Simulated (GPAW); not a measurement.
# X-ray absorption near the Ti K edge of NaTiS₂

NaTiS₂, trigonal, space group P3̄m1 (No. 164), a = 3.557 Å and c = 6.721 Å. The absorbing Ti atom has six S at 2.50 Å as nearest neighbours. GPAW gave the spectrum, with LDA and dipole transitions into the empty bands. One of the 16 atoms of the repeated cell carries a core hole, and the excited electron sits in the lowest empty state. The lines are broadened by a Gaussian of 0.94 eV full width that widens to 3.5 eV at 25 eV.

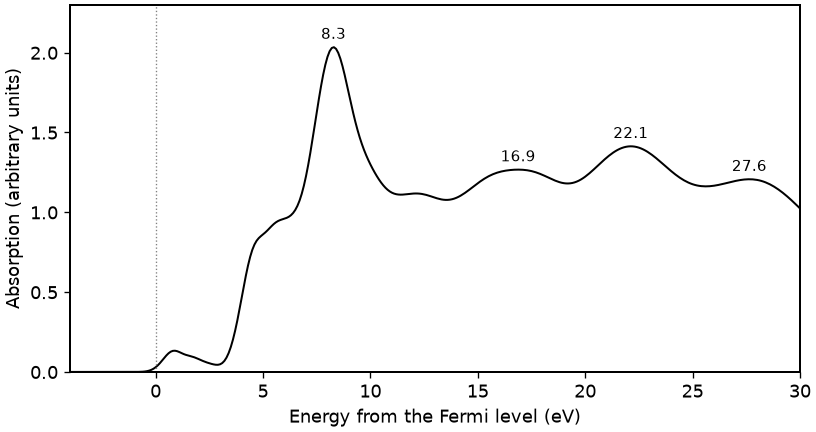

## Questions

1. Which states does this edge probe?
2. At what energy does the absorption peak in the range shown?
3. Where does the second highest maximum lie, and how high is it beside the highest?
4. At what energy does the curve first reach half of its greatest height?

## Answers

1. Since the electron starts in a 1s level, only empty states of p character at the Ti atom show.
2. 8.3 eV above the Fermi level.
3. At 22.1 eV, with 69 % of the height.
4. At about 6.5 eV.

Quadrupole transitions into the 3d states, which add to the pre-edge, are left out. With holes 6.7 Å apart the shape may not be converged with the size of the cell. The run says nothing on whether this crystal structure is the stable one.

Unless a measurement is named, the values are calculated.

Wall times of the underlying runs (GPAW, LDA, NaTiS2, cutoff 500 eV), all on 4 MPI ranks of Arm Neoverse V2, shared host:

| run | atoms | k-mesh | spectrum's k-mesh | empty bands | core hole | wall time |
| --- | --- | --- | --- | --- | --- | --- |
| SCF | 4 | 8×8×4 | – | – | – | 22 s |
| core-level spectrum | 16 | 4×4×4 | 4×4×4 | 198 | XCH | 12 min |
